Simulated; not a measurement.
Mn$_{2}$SbAs: single-point calculation

The run: single-point calculation of Mn$_{2}$SbAs (P-6m2, 4 atoms in the cell). Method and program: DFT, LDA, PAW with the program's default frozen-core files, scalar-relativistic, spin-polarised.

The structure derives from a Materials Project entry. It belongs to a series of runs on one base structure; here: moments start +-; exchange couplings and spin waves by the force theorem, PAW files. Figures and captions count atoms from 1; the log counts them from 0 in places.

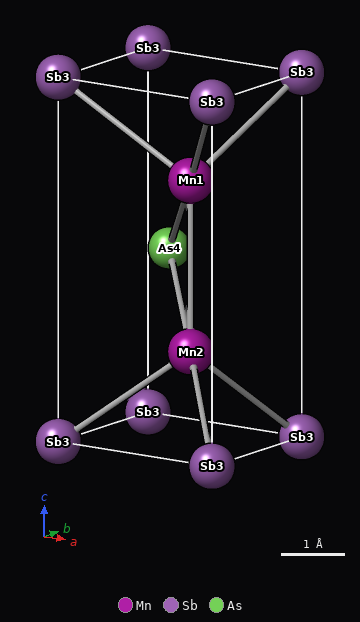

The structure (ball-and-stick view of the cell of the calculation, seen slightly off an axis; atoms are numbered from 1 in the order of the input). Near neighbours in the crystal (not all of them lie inside the picture): Mn has 3 As at 2.66 Å, 1 Mn at 2.76 Å and 3 Sb at 2.75 Å; Sb has 6 Mn at 2.75 Å; As has 6 Mn at 2.66 Å.

### Input file
```yaml
crystal:
  lattice:
    - [3.9324840275, 0.0, 0.0]
    - [-1.9662420138, 3.4056310678, 0.0]
    - [0.0, 0.0, 5.86765346]
  atoms:
    - { symbol: Mn, position: [0.6666666667, 0.3333333333, 0.73526129], spin: 3.1 }
    - { symbol: Mn, position: [0.6666666667, 0.3333333333, 0.26473871], spin: -3.1 }
    - { symbol: Sb, position: [0.0, 0.0, 0.0] }
    - { symbol: As, position: [0.3333333333, 0.6666666667, 0.5] }
magnetization:
  spin_polarized: true
kpoints:
  mp_grid: { grid: [8, 8, 5] }
scf:
  occupations: { method: fermi_dirac, width: 0.025 }
  lower_state_search: "off"
hamiltonian:
  xc: lda
  pseudopotentials: { kind: paw }
output:
  eigenvalues: false
  eigenstates:
    nscf_kmesh: { grid: [8, 8, 5] }
    top_band: c51
    exchange_couplings: { magnetic: [{ species: Mn }] }
```

Run as:
```bash
dft run input.yaml --threads 2 --pin off --max-ram 6144MiB --backend cpu --events-out ev --progress --plain --runs-dir out
```

### Log
```
settings of this run that can trade accuracy for cost: output.eigenvalues: false. Do not mix this run's numbers with those of runs without the same settings; the input reference describes each key
Engine: dft, aarch64-unknown-linux-gnu
Pseudopotentials: kind: paw
Pseudopotential: Mn, paw, valence charge 15, recommended cutoff 420 eV (normal), Mn.paw
Pseudopotential: Sb, paw, valence charge 15, recommended cutoff 420 eV (normal), Sb.paw
Pseudopotential: As, paw, valence charge 15, recommended cutoff 420 eV (normal), As.paw
Functional definition: SPW92
  exchange = slater_x
  correlation = pw_c
Crystal: 4 atoms, lattice volume = 78.583 Å³
Basis set: ecut = 420 eV, 1543 PW (Γ)
Bands: 40, of which v1, the nominal top of the filled ones, is band 30 counted from 1 (29 counted from 0)
Symmetry: 6 space group operations
Space group: P3m1 (ITA 156), of the structure as read, at distance tolerance 4.3e-5 Å
Magnetic group: BNS 187.212 (UNI 1442), of the structure as read, at distance tolerance 4.3e-5 Å
k-points: 40 of 320 (time reversal used)
Non-local potential: Mn, projectors of the file, l = 0: 3, l = 1: 2, l = 2: 3, l = 3: 1
Non-local potential: Sb, projectors of the file, l = 0: 2, l = 1: 2, l = 2: 2, l = 3: 2
Non-local potential: As, projectors of the file, l = 0: 2, l = 1: 2, l = 2: 3, l = 3: 1
PAW form: soft (Blöchl's): semilocal exchange-correlation on the pseudo side does not see the compensation charge
PAW frozen core: Mn, regenerated for the run's functional, and the local potential with it (the file was generated under x = pbe(κ = 0.804, μ = 0.2195149727645171), c = pbe(β = 0.06672455060314922))
PAW frozen core: Sb, regenerated for the run's functional, and the local potential with it (the file was generated under x = pbe(κ = 0.804, μ = 0.2195149727645171), c = pbe(β = 0.06672455060314922))
PAW frozen core: As, regenerated for the run's functional, and the local potential with it (the file was generated under x = pbe(κ = 0.804, μ = 0.2195149727645171), c = pbe(β = 0.06672455060314922))
PAW one-centre angular grid: Mn, 590 points (default); XC on 64 Gauss nodes
PAW one-centre angular grid: Sb, 590 points (default); XC on 64 Gauss nodes
PAW one-centre angular grid: As, 590 points (default); XC on 64 Gauss nodes
Initial density: superposition of atomic densities (chi_scale 0.1, normalization cell)
Starting moments: Σ|m| = 6.2 μB on 2 of 4 sites
Starting magnetic order: altermagnet, g-wave, bulk spin-momentum locking; spin-degenerate planes through Γ normal to [0 0 1], [1 -1 0], [1 2 0], [2 1 0] of the run's lattice
Initial wavefunctions: pseudopotential atomic-orbital guess
Functional: x = slater, c = lda
SCF iter   1: F=—  HF=-18791.726772 eV  |F-HF|=—  |Δ(HF+E_count)|=         —  Δρ=3.42e-2 (↑3.42e-2 ↓3.42e-2)  dr2=4.85e0  dr2_m=7.07e-2  M=-0.000 μB ∫|m|=6.083 μB  β_m=0.30  ethr=3.10e-3  ⟨swp⟩=5.5  Hψ=11563  notcnv=0
preconditioner: auto → Kerker (q_TF=auto, 2.608 Å⁻¹)  [metal: Δε(μ)=0.019 eV  Ē_g=7.038 eV  σ=0.025 eV  W_gap=0.19  n_scr=22 (ndim 8)  ℏωp=20.5 eV  f_vac=0.000  D(μ)=4.00/eV (n_scr^D=34)]
spin=Collinear: Kerker preconditioning applied to the charge; magnetization (m = ρ↑ − ρ↓) channel mixes plain (no charge-response kernel on spin).
SCF iter   2: F=—  HF=-18791.256261 eV  |F-HF|=—  |Δ(HF+E_count)|=   4.71e-1  Δρ=1.48e-2 (↑1.48e-2 ↓1.48e-2)  dr2=4.39e-1  dr2_m=6.57e-2  M=0.000 μB ∫|m|=6.380 μB  β_m=0.30  ethr=3.10e-3  ⟨swp⟩=2.5  Hψ=4917  notcnv=0  defer=228
Mixer restart at iter 2: flushing history
spin-set hold released at iteration 2 (the charge has settled, or the pull on large starting moments outlasts its swing): the magnetisation degrees of freedom join the quasi-Newton model from the next iteration; the mixer history was flushed
SCF iter   3: F=—  HF=-18791.199488 eV  |F-HF|=—  |Δ(HF+E_count)|=   5.68e-2  Δρ=1.11e-2 (↑1.11e-2 ↓1.11e-2)  dr2=3.20e-1  dr2_m=4.95e-2  M=-0.000 μB ∫|m|=6.418 μB  β_m=0.57  ethr=7.32e-4  ⟨swp⟩=2.0  Hψ=3768  notcnv=0  defer=228
SCF iter   4: F=—  HF=-18791.159219 eV  |F-HF|=—  |Δ(HF+E_count)|=   4.03e-2  Δρ=8.73e-3 (↑8.71e-3 ↓8.73e-3)  dr2=1.16e-1  dr2_m=2.51e-2  M=0.000 μB ∫|m|=6.564 μB  β_m=0.74  ethr=5.34e-4  ⟨swp⟩=2.0  Hψ=3568  notcnv=0  defer=228
SCF iter   5: F=—  HF=-18791.144373 eV  |F-HF|=—  |Δ(HF+E_count)|=   1.48e-2  Δρ=3.26e-3 (↑3.26e-3 ↓3.13e-3)  dr2=1.38e-2  dr2_m=4.90e-3  M=-0.000 μB ∫|m|=6.718 μB  β_m=0.87  ethr=1.93e-4  ⟨swp⟩=2.1  Hψ=4723  notcnv=0  defer=248
SCF iter   6: F=—  HF=-18791.144175 eV  |F-HF|=—  |Δ(HF+E_count)|=   1.98e-4  Δρ=1.48e-3 (↑1.01e-3 ↓1.48e-3)  dr2=4.49e-3  dr2_m=1.79e-4  M=0.004 μB ∫|m|=6.758 μB  β_m=0.91  ethr=2.30e-5  ⟨swp⟩=2.0  Hψ=4356  notcnv=0  defer=264
SCF iter   7: F=—  HF=-18791.145838 eV  |F-HF|=—  |Δ(HF+E_count)|=   1.66e-3  Δρ=3.05e-3 (↑3.05e-3 ↓2.93e-3)  dr2=3.52e-2  dr2_m=1.09e-4  M=-0.016 μB ∫|m|=6.764 μB  β_m=0.59  ethr=7.48e-6  ⟨swp⟩=2.3  Hψ=5095  notcnv=0  defer=264  recentre
SCF iter   8: F=—  HF=-18791.143838 eV  |F-HF|=—  |Δ(HF+E_count)|=   2.00e-3  Δρ=4.90e-4 (↑4.24e-4 ↓4.90e-4)  dr2=6.86e-4  dr2_m=9.19e-6  M=0.001 μB ∫|m|=6.767 μB  β_m=0.70  ethr=7.48e-6  ⟨swp⟩=2.0  Hψ=4130  notcnv=0  defer=264
SCF iter   9: F=—  HF=-18791.143769 eV  |F-HF|=—  |Δ(HF+E_count)|=   6.88e-5  Δρ=7.25e-5 (↑7.16e-5 ↓7.25e-5)  dr2=1.82e-5  dr2_m=2.20e-7  M=0.000 μB ∫|m|=6.772 μB  β_m=0.71  ethr=1.14e-6  ⟨swp⟩=2.0  Hψ=3298  notcnv=0  defer=264
SCF iter  10: F=—  HF=-18791.143776 eV  |F-HF|=—  |Δ(HF+E_count)|=   7.44e-6  Δρ=6.38e-5 (↑6.38e-5 ↓6.22e-5)  dr2=1.03e-5  dr2_m=1.77e-7  M=0.000 μB ∫|m|=6.772 μB  β_m=0.85  ethr=3.03e-8  ⟨swp⟩=2.1  Hψ=4578  notcnv=0  defer=264
SCF iter  11: F=—  HF=-18791.143776 eV  |F-HF|=—  |Δ(HF+E_count)|=   3.58e-7  Δρ=1.73e-5 (↑1.57e-5 ↓1.73e-5)  dr2=6.37e-7  dr2_m=3.82e-8  M=0.000 μB ∫|m|=6.772 μB  β_m=0.86  ethr=1.71e-8  ⟨swp⟩=2.0  Hψ=4630  notcnv=0  defer=264
SCF iter  12: F=—  HF=-18791.143776 eV  |F-HF|=—  |Δ(HF+E_count)|=   1.09e-8  Δρ=1.77e-5 (↑1.73e-5 ↓1.77e-5)  dr2=9.45e-7  dr2_m=4.85e-9  M=0.000 μB ∫|m|=6.771 μB  β_m=0.86  ethr=1.06e-9  ⟨swp⟩=2.0  Hψ=5277  notcnv=0  defer=264
SCF iter  13: F=-18791.143776 eV  HF=-18791.143776 eV  |F-HF|=5.85e-8  |Δ(HF+E_count)|=   9.07e-8  Δρ=5.11e-6 (↑5.04e-6 ↓5.11e-6)  dr2=6.28e-8  dr2_m=1.47e-9  M=0.000 μB ∫|m|=6.771 μB  ethr=1.67e-10  ⟨swp⟩=7.3  Hψ=10992  notcnv=0
SCF 1 converged in 13 iterations: F = -18791.143776 eV  dr2 = 6.28e-8
  greatest PAW one-centre occupation: 1.003 electrons in one spin orbital (limit 2), on the Mn atom at site 1 (counted from 0), in its partial waves of l = 1
```

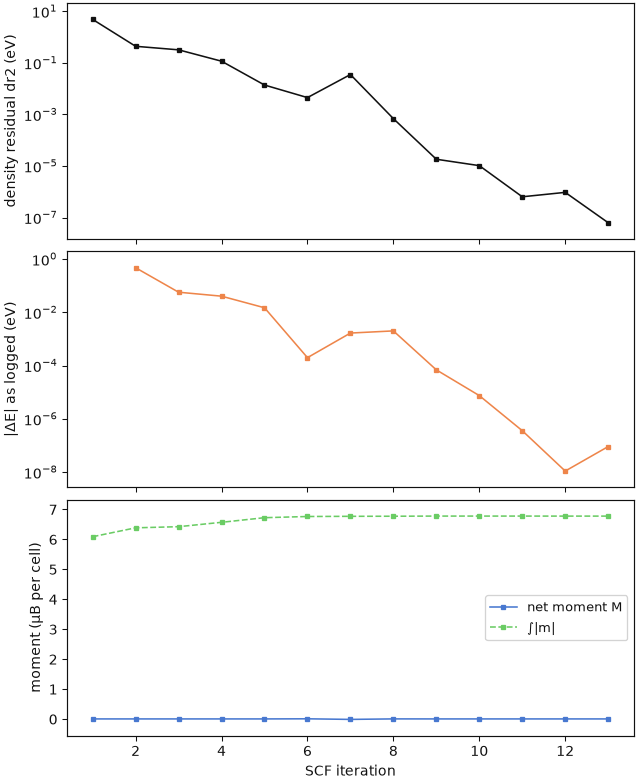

Convergence of the self-consistent field: density residual dr2, size of the energy change and magnetic moment against the SCF iteration. The residual comes down, with one marked jump up, by a factor of about 8, at step 7. The net moment stays at 0.0 μB per cell.

```
NSCF: frozen V_eff on 40 k-points
Exchange couplings: 0 of 2 parts done
Exchange couplings: 1 of 2 parts done
Exchange couplings: 0 of 4 parts done
Exchange couplings: 1 of 4 parts done
Exchange couplings: 2 of 4 parts done
Exchange couplings: 3 of 4 parts done
SCF converged after 13 iterations
Magnetization: 0.0000 μB (30.0000 up, 30.0000 down)
Absolute magnetization: 6.7762 μB (∫|ρ↑−ρ↓|, with the PAW one-centre terms)
Spin contamination: 3.1750 ħ² per cell (⟨S²⟩ above its minimum at these occupations)
Per-site moments (μB) at R_I (Å): [(3.118120444958573, 1.0960709461920484), (-3.118120136533839, 1.0960709461920484), (5.594906465960454e-7, 1.1347758985763394), (7.667242073884631e-7, 1.0960709461920484)]
Free energy (F): -18791.143776 eV
Harris-Foulkes:  -18791.143776 eV  (|F-HF|=5.85e-8)
Internal energy: -18791.135236 eV  (E = F + TS)
E sigma→0 (E₀):  -18791.139506 eV
Entropy (-TS):   -0.008540 eV (-2.135 meV/atom)
Fermi energy:    11.770290 eV
--- Per-component energies (eV) ---
  E_band       = -912.232284
  E_kinetic    = 917.499502
  E_local      = -7420.635982  (includes V_loc(G=0)·N_el)
  E_nonlocal   = 204.734592
  E_hartree    = 3365.031678
  E_xc         = -438.964563
  E_vxc        = -462.825971  (∫ρ·V_xc dr)
  E_paw        = -8674.364369  (= ΣΔE_a)
  E_vpaw       = -881.085633  (= ΣTr[D̂ρ^β])
  E_aug_tail   = -0.000014  (compensation charges beyond the density's cutoff)
  E_ewald      = -6747.838038
  E_core_change = 3.401960  (= ΣΔE_core)
  E_smearing   = -0.008540  (= −TS)
  E_closure    = -0.000000  (closes the sum)
  Σ components = -18791.143776   (vs F -18791.143776, Δ=0.00e0)
--- Band table (eV; the first three rows and the last of 80) ---
  k-point 0 ↑: bands = ["-68.2970", "-65.0492", "-37.4271", "-37.4271", "-37.3757", "-34.2685", "-34.2394", "-34.2394", "-23.8443", "-23.8430", "-23.8430", "-23.8177", "-23.8177", "-16.8851", "-16.8851", "-16.8775", "-16.8602", "-16.8602", "-0.3768", "2.1982", "6.2106", "8.4603", "8.4603", "9.3314", "9.5209", "9.5209", "11.0199", "11.0199", "12.3769", "12.3769", "12.5692", "12.5692", "13.0378", "13.7194", "15.0828", "15.3161", "15.3161", "17.1043", "18.2417", "18.2417"]
  k-point 1 ↑: bands = ["-68.2970", "-65.0492", "-37.4271", "-37.4271", "-37.3755", "-34.2687", "-34.2394", "-34.2394", "-23.8443", "-23.8430", "-23.8430", "-23.8177", "-23.8177", "-16.8852", "-16.8852", "-16.8775", "-16.8602", "-16.8602", "-0.2440", "1.8149", "6.8216", "8.5280", "8.5280", "9.3808", "9.5372", "9.5372", "10.7134", "10.7134", "12.2537", "12.2537", "12.3611", "13.0484", "13.0484", "13.1688", "15.2233", "15.2233", "15.6102", "17.6427", "18.2723", "18.2723"]
  k-point 2 ↑: bands = ["-68.2970", "-65.0492", "-37.4271", "-37.4271", "-37.3753", "-34.2690", "-34.2394", "-34.2394", "-23.8443", "-23.8430", "-23.8430", "-23.8177", "-23.8177", "-16.8852", "-16.8852", "-16.8775", "-16.8602", "-16.8602", "0.0849", "1.1663", "8.0746", "8.6603", "8.6603", "9.3649", "9.5688", "9.5688", "10.3021", "10.3021", "11.0053", "12.1839", "12.1839", "12.7488", "13.6615", "13.6615", "15.0028", "15.0028", "16.4236", "17.8693", "18.4408", "18.4408"]
  k-point 39 ↓: bands = ["-68.2968", "-65.0491", "-37.4294", "-37.4286", "-37.3750", "-34.2686", "-34.2424", "-34.2414", "-23.8435", "-23.8434", "-23.8431", "-23.8171", "-23.8166", "-16.8889", "-16.8874", "-16.8694", "-16.8544", "-16.8497", "1.2711", "2.6899", "6.8671", "7.2159", "7.7446", "8.2624", "9.0954", "9.2359", "9.7545", "10.0124", "10.0853", "11.5766", "11.9360", "12.2875", "12.7466", "12.8914", "14.5405", "15.1612", "16.8599", "17.8560", "18.1629", "19.2458"]
settings of this run that can trade accuracy for cost: output.eigenvalues: false. Do not mix this run's numbers with those of runs without the same settings; the input reference describes each key
```

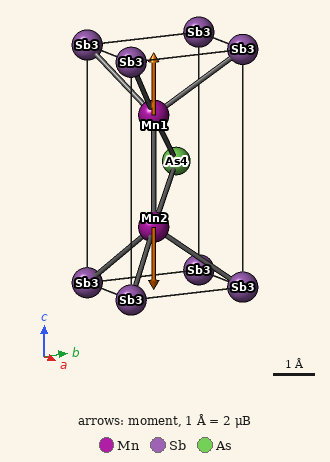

Magnetic moments of the sites as orange arrows (ball-and-stick view of the cell of the calculation, seen slightly off an axis; atoms are numbered from 1 in the order of the input); small moments hardly show. The run is collinear, so the axis drawn is arbitrary. Site moments: Mn1 (3.12 μB); Mn2 (−3.12 μB). They are counted near the atoms and needn't add up to the moment of the cell.

### Summary

| quantity | value |
| --- | --- |
| outcome | converged |
| space group (tolerance 0.01 Å) | P-6m2 (187) |
| electrons treated | 60 |
| free energy | −18791.1438 eV |
| Fermi energy | 11.770 eV |
| net moment of the cell | 0.00 μB |
| integrated absolute moment | 6.78 μB |
| hardware | 2 threads of Arm Neoverse V2, 24 GiB of memory available, shared host |
| wall time | 4.6 min (CPU time 9.1 min) |
| peak memory | 1.8 GiB |
